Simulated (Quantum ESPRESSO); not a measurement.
**KCoF3 with and without spin polarisation**

Aim: the moments that KCoF3 holds when they start parallel.

Main program and level: Quantum ESPRESSO 7.5; PBE; plane waves with GBRV 1.5 PBE potentials, no spin-orbit coupling.

**1. Starting point**

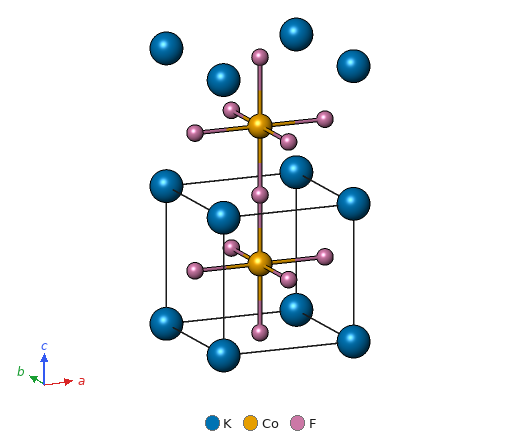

The starting structure, seen slightly off an axis (potassium blue, cobalt orange, fluorine pink). 1×1×2 cells are drawn. Some periodic images of atoms are drawn too.

The cell comes from the Crystallography Open Database.

**2. Run 1, typed as ferro +**

The signs are those of the starting moments on the seeded atoms, the atoms that are given a moment.

pw.in reads:

```
&CONTROL
  calculation = 'scf'
  prefix = 'pwscf'
  outdir = './tmp'
  pseudo_dir = './pseudo'
  disk_io = 'nowf'
/
&SYSTEM
  ibrav = 0
  nat = 5
  ntyp = 3
  ecutwfc = 40
  ecutrho = 280
  nbnd = 34
  occupations = 'smearing'
  smearing = 'fd'
  degauss = 0.00734986
  nspin = 2
  starting_magnetization(1) = 0
  starting_magnetization(2) = 0.1765
  starting_magnetization(3) = 0
/
&ELECTRONS
  conv_thr = 1d-08
  electron_maxstep = 150
  mixing_beta = 0.3
/
ATOMIC_SPECIES
K      39.0983 k_pbe_v1.4.uspp.F.UPF
Co     58.9332 co_pbe_v1.2.uspp.F.UPF
F      18.9984 f_pbe_v1.4.uspp.F.UPF
CELL_PARAMETERS bohr
   7.6930750534    0.0000000000    0.0000000000
   0.0000000000    7.6930750534    0.0000000000
   0.0000000000    0.0000000000    7.6930750534
ATOMIC_POSITIONS crystal
K       0.0000000000    0.0000000000    0.0000000000
Co      0.5000000000    0.5000000000    0.5000000000
F       0.0000000000    0.5000000000    0.5000000000
F       0.5000000000    0.0000000000    0.5000000000
F       0.5000000000    0.5000000000    0.0000000000
K_POINTS automatic
6 6 6 0 0 0
```

The run is started by

```sh
$ OMP_NUM_THREADS=1 mpirun -n 2 pw.x -nk 2 -in pw.in > pw.out
```

Output:

```text
Program PWSCF v.7.5 starts

     Message from routine setup:
     using ibrav=0 with symmetry is DISCOURAGED, use correct ibrav instead

     K-points division:     npool     =       2
     Subspace diagonalization in iterative solution of the eigenvalue problem:

     G-vector sticks info
     --------------------
     sticks:   dense  smooth     PW     G-vecs:    dense   smooth      PW
     Sum        1313     749    241                36041    15515    2721

     Using Slab Decomposition

     bravais-lattice index     =            0
     lattice parameter (alat)  =       7.6931  a.u.
     unit-cell volume          =     455.3024 (a.u.)^3
     number of atoms/cell      =            5
     number of atomic types    =            3
     number of electrons       =        47.00
     number of Kohn-Sham states=           34
     kinetic-energy cutoff     =      40.0000  Ry
     charge density cutoff     =     280.0000  Ry
     scf convergence threshold =      1.0E-08
     mixing beta               =       0.3000
     number of iterations used =            8  plain     mixing
     Exchange-correlation=  SLA  PW   PBX  PBC
                           (   1   4   3   4   0   0   0)

     celldm(1)=   7.693075  celldm(2)=   0.000000  celldm(3)=   0.000000
     celldm(4)=   0.000000  celldm(5)=   0.000000  celldm(6)=   0.000000

     crystal axes: (cart. coord. in units of alat)
               a(1) = (   1.000000   0.000000   0.000000 )
               a(2) = (   0.000000   1.000000   0.000000 )
               a(3) = (   0.000000   0.000000   1.000000 )

     reciprocal axes: (cart. coord. in units 2 pi/alat)
               b(1) = (  1.000000  0.000000  0.000000 )
               b(2) = (  0.000000  1.000000  0.000000 )
               b(3) = (  0.000000  0.000000  1.000000 )

     PseudoPot. # 1 for K  read from file:
     k_pbe_v1.4.uspp.F.UPF
     Pseudo is Ultrasoft + core correction, Zval =  9.0
     Generated by new atomic code, or converted to UPF format
     Using radial grid of  841 points,  6 beta functions with:
                l(1) =   0
                l(2) =   0
                l(3) =   1
                l(4) =   1
                l(5) =   2
                l(6) =   2
     Q(r) pseudized with  6 coefficients,  rinner =    1.500   1.500   1.500
                                                       1.500   1.500

     PseudoPot. # 2 for Co read from file:
     co_pbe_v1.2.uspp.F.UPF
     Pseudo is Ultrasoft + core correction, Zval = 17.0
     Generated by new atomic code, or converted to UPF format
     Using radial grid of  863 points,  6 beta functions with:
                l(1) =   0
                l(2) =   0
                l(3) =   1
                l(4) =   1
                l(5) =   2
                l(6) =   2
     Q(r) pseudized with  8 coefficients,  rinner =    1.200   1.200   1.200
                                                       1.200   1.200

     PseudoPot. # 3 for F  read from file:
     f_pbe_v1.4.uspp.F.UPF
     Pseudo is Ultrasoft, Zval =  7.0
     Generated by new atomic code, or converted to UPF format
     Using radial grid of  799 points,  4 beta functions with:
                l(1) =   0
                l(2) =   0
                l(3) =   1
                l(4) =   1
     Q(r) pseudized with  8 coefficients,  rinner =    0.950   0.950   0.950

     atomic species   valence    mass     pseudopotential
     K                 9.00    39.09830     K ( 1.00)
     Co               17.00    58.93320     Co( 1.00)
     F                 7.00    18.99840     F ( 1.00)

     Starting magnetic structure
     atomic species   magnetization
     K               0.000
     Co              0.176
     F               0.000

     48 Sym. Ops., with inversion, found

   Cartesian axes

     site n.     atom                  positions (alat units)
         1        K      tau(   1) = (   0.0000000   0.0000000   0.0000000  )
         2        Co     tau(   2) = (   0.5000000   0.5000000   0.5000000  )
         3        F      tau(   3) = (   0.0000000   0.5000000   0.5000000  )
         4        F      tau(   4) = (   0.5000000   0.0000000   0.5000000  )
         5        F      tau(   5) = (   0.5000000   0.5000000   0.0000000  )

     number of k points=    20  Fermi-Dirac smearing, width (Ry)=  0.0073
                       cart. coord. in units 2pi/alat
        k(    1) = (   0.0000000   0.0000000   0.0000000), wk =   0.0046296
        k(    2) = (   0.0000000   0.0000000   0.1666667), wk =   0.0277778
        k(    3) = (   0.0000000   0.0000000   0.3333333), wk =   0.0277778
        k(    4) = (   0.0000000   0.0000000  -0.5000000), wk =   0.0138889
        k(    5) = (   0.0000000   0.1666667   0.1666667), wk =   0.0555556
        [... 15 further k-points ...]

     Dense  grid:    36041 G-vectors     FFT dimensions: (  45,  45,  45)

     Smooth grid:    15515 G-vectors     FFT dimensions: (  32,  32,  32)

     Check: negative core charge=   -0.000017
     Generating pointlists ...
     new r_m :   0.2917 (alat units)  2.2439 (a.u.) for type    1
     new r_m :   0.2063 (alat units)  1.5867 (a.u.) for type    2
     new r_m :   0.2063 (alat units)  1.5867 (a.u.) for type    3

     Initial potential from superposition of free atoms

     starting charge      45.4966, renormalised to      47.0000
     Starting wfcs are   33 randomized atomic wfcs +    1 random wfcs

     Self-consistent Calculation

     iteration #  1     ecut=    40.00 Ry     beta= 0.30
     Davidson diagonalization with overlap
     ethr =  1.00E-02,  avg # of iterations =  6.3

     total energy              =    -500.64200073 Ry
     estimated scf accuracy    <       3.18700593 Ry

     total magnetization       =     3.74 Bohr mag/cell
     absolute magnetization    =     3.75 Bohr mag/cell

     iteration #  2     ecut=    40.00 Ry     beta= 0.30
     Davidson diagonalization with overlap
     ethr =  6.78E-03,  avg # of iterations =  2.3

     total energy              =    -501.47807051 Ry
     estimated scf accuracy    <       1.06491699 Ry

     total magnetization       =     2.44 Bohr mag/cell
     absolute magnetization    =     2.44 Bohr mag/cell

     iteration #  3     ecut=    40.00 Ry     beta= 0.30
     Davidson diagonalization with overlap
     ethr =  2.27E-03,  avg # of iterations =  2.4

     total energy              =    -501.64864311 Ry
     estimated scf accuracy    <       0.03788523 Ry

     total magnetization       =     3.00 Bohr mag/cell
     absolute magnetization    =     3.00 Bohr mag/cell

     [... further iterations left out ...]

     iteration #  9     ecut=    40.00 Ry     beta= 0.30
     Davidson diagonalization with overlap
     ethr =  1.42E-08,  avg # of iterations =  3.0

     total energy              =    -501.65515596 Ry
     estimated scf accuracy    <       0.00000384 Ry

     total magnetization       =     3.00 Bohr mag/cell
     absolute magnetization    =     3.02 Bohr mag/cell

     iteration # 10     ecut=    40.00 Ry     beta= 0.30
     Davidson diagonalization with overlap
     ethr =  8.16E-09,  avg # of iterations =  2.0

     total energy              =    -501.65515659 Ry
     estimated scf accuracy    <       0.00000022 Ry

     total magnetization       =     3.00 Bohr mag/cell
     absolute magnetization    =     3.02 Bohr mag/cell

     iteration # 11     ecut=    40.00 Ry     beta= 0.30
     Davidson diagonalization with overlap
     ethr =  4.75E-10,  avg # of iterations =  4.0

     total energy              =    -501.65515675 Ry
     estimated scf accuracy    <       0.00000029 Ry

     total magnetization       =     3.00 Bohr mag/cell
     absolute magnetization    =     3.02 Bohr mag/cell

     iteration # 12     ecut=    40.00 Ry     beta= 0.30
     Davidson diagonalization with overlap
     ethr =  4.75E-10,  avg # of iterations =  2.5

     Magnetic moment per site  (integrated on atomic sphere of radius R)
     atom   1 (R=0.292)  charge=  7.6602  magn= -0.0013
     atom   2 (R=0.206)  charge= 14.3872  magn=  2.5825
     atom   3 (R=0.206)  charge=  6.5777  magn=  0.0892
     atom   4 (R=0.206)  charge=  6.5777  magn=  0.0892
     atom   5 (R=0.206)  charge=  6.5777  magn=  0.0892

     End of self-consistent calculation

     [... lines left out ...]
     the Fermi energy is     7.2053 ev

!    total energy              =    -501.65515688 Ry
     estimated scf accuracy    <          4.0E-09 Ry
     smearing contrib. (-TS)   =      -0.00973964 Ry
     internal energy E=F+TS    =    -501.64541724 Ry

     The total energy is F=E-TS. E is the sum of the following terms:
     one-electron contribution =    -343.11993461 Ry
     hartree contribution      =     193.85516944 Ry
     xc contribution           =     -70.01952553 Ry
     ewald contribution        =    -282.36112654 Ry

     total magnetization       =     3.00 Bohr mag/cell
     absolute magnetization    =     3.02 Bohr mag/cell

     convergence has been achieved in  12 iterations

=------------------------------------------------------------------------------=
   JOB DONE.
=------------------------------------------------------------------------------=
```

Run time: 24 s. Hardware: 2 MPI ranks of Arm Neoverse V1, shared host; peak memory 0.32 GiB; 49 s of CPU time.

Spin moment in the atom's sphere by atom:

```tsv
atom	spin moment in the atom's sphere (μB)
K1	0.00
Co2	2.58
F3	0.09
F4	0.09
F5	0.09
```

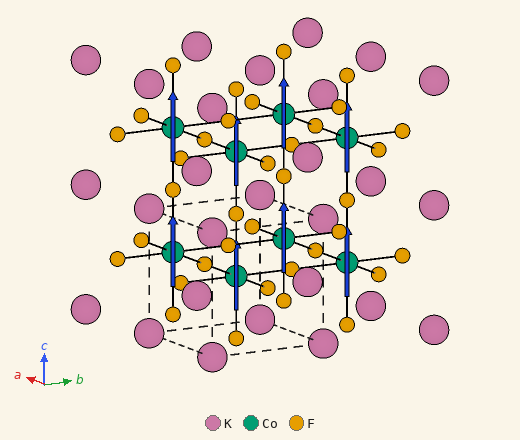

Spin moment in the atom's sphere as arrows, the longest 2.58 μB. Up and down stand for the sign. Arrows give size and sign along the axis of quantisation, drawn up and down the page. 2×2×2 cells are drawn. Some periodic images of atoms are drawn too.

Read from the output:

```yaml
smearing_term_ts: 0.1325 eV
magnetization: 2.999 μB
absolute_magnetization: 3.024 μB
final_state: ferromagnetic
```

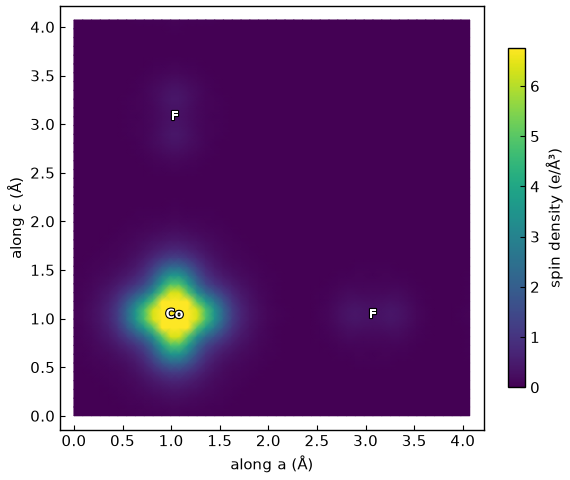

Spin density in the ac plane at fractional y = 0.500, with atoms of Co and F within 0.2 Å of it. The map starts off the cell's origin, so that atoms lie inside it.

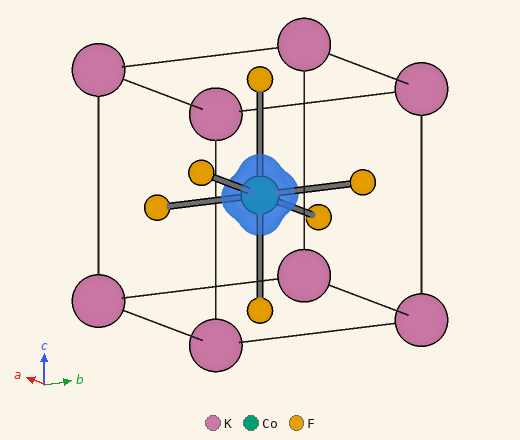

Surface of spin density = 0.56 e/Å³, which holds about 70 % of the integral of its size.

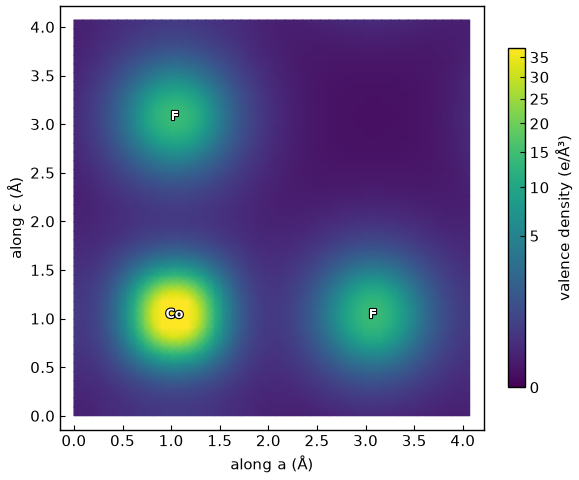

Valence density in the ac plane at fractional y = 0.500, with atoms of Co and F within 0.2 Å of it. It is the smooth field of the valence electrons, not physical close to the nuclei. The map starts off the cell's origin, so that atoms lie inside it. The colour scale is stretched toward low values.

**3. Run 2, typed as no spin polarisation**

Changes to pw.in since step 2:

```diff
@@ -13,3 +13,3 @@
   ecutrho = 280
-  nbnd = 34
+  nbnd = 33
   occupations = 'smearing'
@@ -17,6 +17,2 @@
   degauss = 0.00734986
-  nspin = 2
-  starting_magnetization(1) = 0
-  starting_magnetization(2) = 0.1765
-  starting_magnetization(3) = 0
 /
```

Output:

```text
[banner, memory and clock lines left out]
Program PWSCF v.7.5 starts

     Message from routine setup:
     using ibrav=0 with symmetry is DISCOURAGED, use correct ibrav instead

     bravais-lattice index     =            0
     lattice parameter (alat)  =       7.6931  a.u.
     unit-cell volume          =     455.3024 (a.u.)^3
     number of atoms/cell      =            5
     number of atomic types    =            3
     number of electrons       =        47.00
     number of Kohn-Sham states=           33
     kinetic-energy cutoff     =      40.0000  Ry
     charge density cutoff     =     280.0000  Ry
     scf convergence threshold =      1.0E-08
     mixing beta               =       0.3000
     number of iterations used =            8  plain     mixing
     Exchange-correlation=  SLA  PW   PBX  PBC
                           (   1   4   3   4   0   0   0)

     celldm(1)=   7.693075  celldm(2)=   0.000000  celldm(3)=   0.000000
     celldm(4)=   0.000000  celldm(5)=   0.000000  celldm(6)=   0.000000

     crystal axes: (cart. coord. in units of alat)
               a(1) = (   1.000000   0.000000   0.000000 )
               a(2) = (   0.000000   1.000000   0.000000 )
               a(3) = (   0.000000   0.000000   1.000000 )

     reciprocal axes: (cart. coord. in units 2 pi/alat)
               b(1) = (  1.000000  0.000000  0.000000 )
               b(2) = (  0.000000  1.000000  0.000000 )
               b(3) = (  0.000000  0.000000  1.000000 )

     PseudoPot. # 1 for K  read from file:
     k_pbe_v1.4.uspp.F.UPF
     Pseudo is Ultrasoft + core correction, Zval =  9.0

     PseudoPot. # 2 for Co read from file:
     co_pbe_v1.2.uspp.F.UPF
     Pseudo is Ultrasoft + core correction, Zval = 17.0

     PseudoPot. # 3 for F  read from file:
     f_pbe_v1.4.uspp.F.UPF
     Pseudo is Ultrasoft, Zval =  7.0

     atomic species   valence    mass     pseudopotential
     K                 9.00    39.09830     K ( 1.00)
     Co               17.00    58.93320     Co( 1.00)
     F                 7.00    18.99840     F ( 1.00)

     48 Sym. Ops., with inversion, found

   Cartesian axes

     site n.     atom                  positions (alat units)
         1        K      tau(   1) = (   0.0000000   0.0000000   0.0000000  )
         2        Co     tau(   2) = (   0.5000000   0.5000000   0.5000000  )
         3        F      tau(   3) = (   0.0000000   0.5000000   0.5000000  )
         4        F      tau(   4) = (   0.5000000   0.0000000   0.5000000  )
         5        F      tau(   5) = (   0.5000000   0.5000000   0.0000000  )

     number of k points=    20  Fermi-Dirac smearing, width (Ry)=  0.0073
                       cart. coord. in units 2pi/alat
        k(    1) = (   0.0000000   0.0000000   0.0000000), wk =   0.0092593
        k(    2) = (   0.0000000   0.0000000   0.1666667), wk =   0.0555556
        k(    3) = (   0.0000000   0.0000000   0.3333333), wk =   0.0555556
        k(    4) = (   0.0000000   0.0000000  -0.5000000), wk =   0.0277778
        k(    5) = (   0.0000000   0.1666667   0.1666667), wk =   0.1111111
        [... 15 further k-points ...]

     Dense  grid:    36041 G-vectors     FFT dimensions: (  45,  45,  45)

     Smooth grid:    15515 G-vectors     FFT dimensions: (  32,  32,  32)

     Check: negative core charge=   -0.000017

     Initial potential from superposition of free atoms

     starting charge      45.4966, renormalised to      47.0000
     Starting wfcs are   33 randomized atomic wfcs

     Self-consistent Calculation

     iteration #  1     ecut=    40.00 Ry     beta= 0.30
     Davidson diagonalization with overlap
     ethr =  1.00E-02,  avg # of iterations =  6.1

     total energy              =    -500.57653268 Ry
     estimated scf accuracy    <       3.22846247 Ry

     iteration #  2     ecut=    40.00 Ry     beta= 0.30
     Davidson diagonalization with overlap
     ethr =  6.87E-03,  avg # of iterations =  2.1

     total energy              =    -501.26061175 Ry
     estimated scf accuracy    <       2.02440519 Ry

     [... further iterations left out ...]

     iteration # 10     ecut=    40.00 Ry     beta= 0.30
     Davidson diagonalization with overlap
     ethr =  4.01E-09,  avg # of iterations =  2.0

     total energy              =    -501.59740371 Ry
     estimated scf accuracy    <       0.00000006 Ry

     iteration # 11     ecut=    40.00 Ry     beta= 0.30
     Davidson diagonalization with overlap
     ethr =  1.23E-10,  avg # of iterations =  4.0

     End of self-consistent calculation

     [... lines left out ...]
     the Fermi energy is     6.8834 ev

!    total energy              =    -501.59740386 Ry
     estimated scf accuracy    <          5.2E-09 Ry
     smearing contrib. (-TS)   =      -0.00877832 Ry
     internal energy E=F+TS    =    -501.58862554 Ry

     The total energy is F=E-TS. E is the sum of the following terms:
     one-electron contribution =    -343.50246875 Ry
     hartree contribution      =     194.11307107 Ry
     xc contribution           =     -69.83810132 Ry
     ewald contribution        =    -282.36112654 Ry

     convergence has been achieved in  11 iterations
```

It took 13 s on 2 MPI ranks; peak memory 0.18 GiB; 25 s of CPU time.

Read from the output:

```yaml
smearing_term_ts: 0.1194 eV
final_state: non-magnetic (no spin polarisation)
```

**4. A faulty input**

One input was spoiled on purpose, to see how the program answers.

Changes to pw.in since step 3:

```diff
@@ -13,6 +13,8 @@
   ecutrho = 280
-  nbnd = 33
-  occupations = 'smearing'
-  smearing = 'fd'
-  degauss = 0.00734986
+  nbnd = 34
+  occupations = 'fixed'
+  nspin = 2
+  starting_magnetization(1) = 0
+  starting_magnetization(2) = 0.1765
+  starting_magnetization(3) = 0
 /
@@ -20,3 +22,3 @@
   conv_thr = 1d-08
-  electron_maxstep = 150
+  electron_maxstep = 100
   mixing_beta = 0.3
@@ -27,6 +29,6 @@
 F      18.9984 f_pbe_v1.4.uspp.F.UPF
-CELL_PARAMETERS bohr
-   7.6930750534    0.0000000000    0.0000000000
-   0.0000000000    7.6930750534    0.0000000000
-   0.0000000000    0.0000000000    7.6930750534
+CELL_PARAMETERS angstrom
+   4.0710000000    0.0000000000    0.0000000000
+   0.0000000000    4.0710000000    0.0000000000
+   0.0000000000    0.0000000000    4.0710000000
 ATOMIC_POSITIONS crystal
```

Output:

```text
     [... lines left out ...]
Program PWSCF v.7.5 starts
     Error in routine iosys (1):
     fixed occupations and lsda need tot_magnetization
 %%%%%%%%%%%%%%%%%%%%%%%%%%%%%%%%%%%%%%%%%%%%%%%%%%%%%%%%%%%%%%%%%%%%%%%%%%%%%%
     stopping ...
```

Run time: 0.49 s. Hardware: 2 MPI ranks; peak memory 0.06 GiB.

The input was rejected at the start.

The program's message: “iosys (1): fixed occupations and lsda need tot_magnetization”

The fault put into the input: fixed occupations for a magnet without a total moment.

**5. Energies of the orders**

An order is kept where moments of 0.15 μB or more survive with the typed signs; meshes match where a doubled cell samples the same k points as the first cell.

Orders:

```tsv
start	final state	typed order kept	energy over the lowest (meV a seeded atom)	largest site moment (μB)	net moment (μB a cell of the first run)	mesh matched	CPU time (s)
ferro +	ferromagnetic	yes	0	2.582	2.999	yes	48.57
no spin polarisation	non-magnetic	-	785.8	0	0	yes	25.16
```

**6. Summary of results**

| Item | Value |
| --- | --- |
| state found | ferromagnetic (from ferro +) |
| largest site moment | 2.58 μB |
| state without moments | 786 meV a seeded atom higher |

In words: No opposed start was run, so this says nothing of the order that the crystal takes. Energies are free energies at an electronic temperature of 1160 K, which lowers moments and differences where the moments are itinerant. No Hubbard term acts here. In such compounds local and semilocal functionals without one often delocalise the d electrons, and can shrink or lose moments and miss the size, sign and order of the couplings. The smearing term is large for its width, so states at the Fermi level are partly filled: at this level the cell is a metal or has a gap of a few widths at most.

[Logs and program files are shortened in this print: banners, set-up blocks, solver, clock and traceback lines can be left out without a mark of their own.]

[Logs are printed without paths, hosts, clocks, repeated set-up lines and the standing remarks that a program may print on its own settings, such as how far it seeks lower states.]

[Hosts, paths, dates, database ids (printed as entryN), source tags and the programs' standing remarks are cut or masked in the printed files.]

[Where a cell is said to come from a database of computed structures, the database is the Materials Project.]
